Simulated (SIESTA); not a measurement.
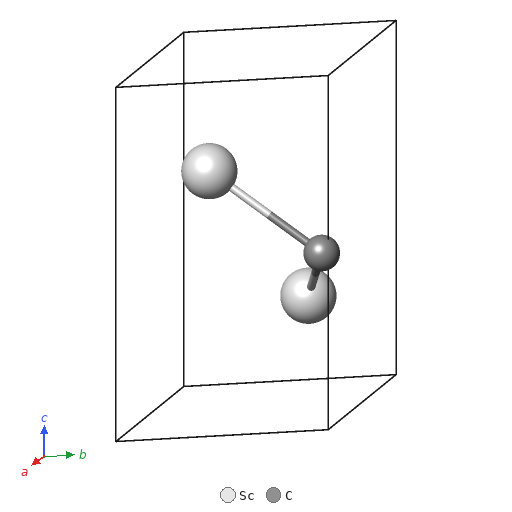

System: Sc₂C, space group P1 (No. 1). The picture shows the conventional cell.

Structure:
```cif
data_structure
_symmetry_space_group_name_H-M 'P 1'
_symmetry_Int_Tables_number 1
_cell_length_a 3.3328
_cell_length_b 3.3328
_cell_length_c 5.6499
_cell_angle_alpha 90.000
_cell_angle_beta 90.000
_cell_angle_gamma 120.000
_cell_volume 54.35
loop_
_atom_site_label
_atom_site_type_symbol
_atom_site_fract_x
_atom_site_fract_y
_atom_site_fract_z
_atom_site_occupancy
Sc1 Sc 0.37637 0.70722 0.29103 1
Sc2 Sc 0.67693 0.33670 0.70200 1
C1 C 0.96166 0.95715 0.49435 1
```

Computed with SIESTA 5.4.2: DFT in numerical atomic orbitals with pseudopotentials, no spin polarisation; energies at scaled volumes of the given cell, shape and fractions fixed, counted from the fit's minimum, third-order Birch-Murnaghan fit. Level: LDA.

```csv
setting,value
k mesh,9×9×5
occupations,Fermi–Dirac
smearing width,0.05 eV
potentials,PseudoDojo 0.4 standard NC
program settings,"basis SZ, mesh cutoff 800 Ry"
```

Predict the energy against volume. The volume takes the values 17.03, 17.39, 17.75, 18.12, 18.48, 18.84, 19.20 Å³/atom.

A third-order Birch–Murnaghan fit gives V0 = 17.36 Å³/atom, B0 = 130 GPa and B′ = 4.1. The energy is 2.71 meV/atom at volume 17.03 Å³/atom and 66.36 meV/atom at 19.20 Å³/atom; the lowest computed point is at volume 17.39 Å³/atom (0.02 meV/atom).

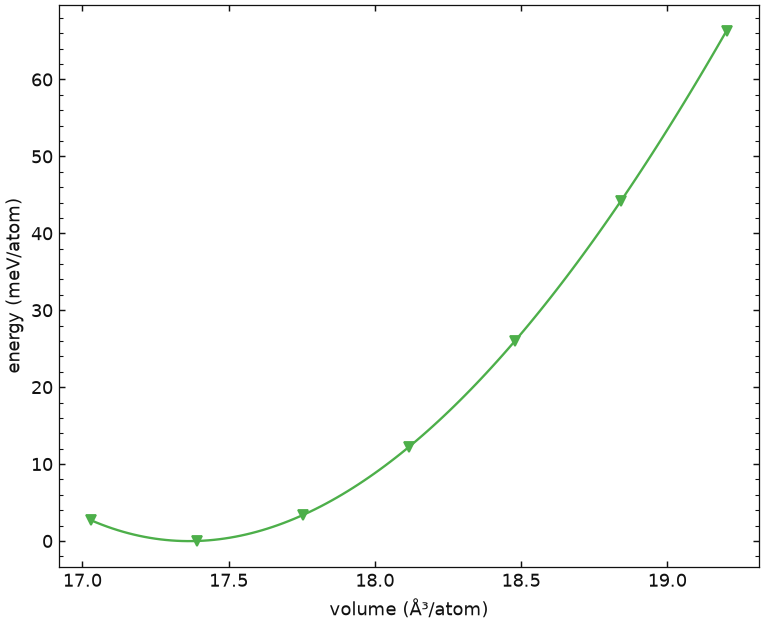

Note: shape and atomic fractions are frozen while scaling, which makes layered, chain and framework solids too stiff.

Cost: the LDA equation of state behind this (3 atoms in its input) needed 2.8 min (wall time) on one thread of Arm Neoverse V1. The host was shared with other jobs.
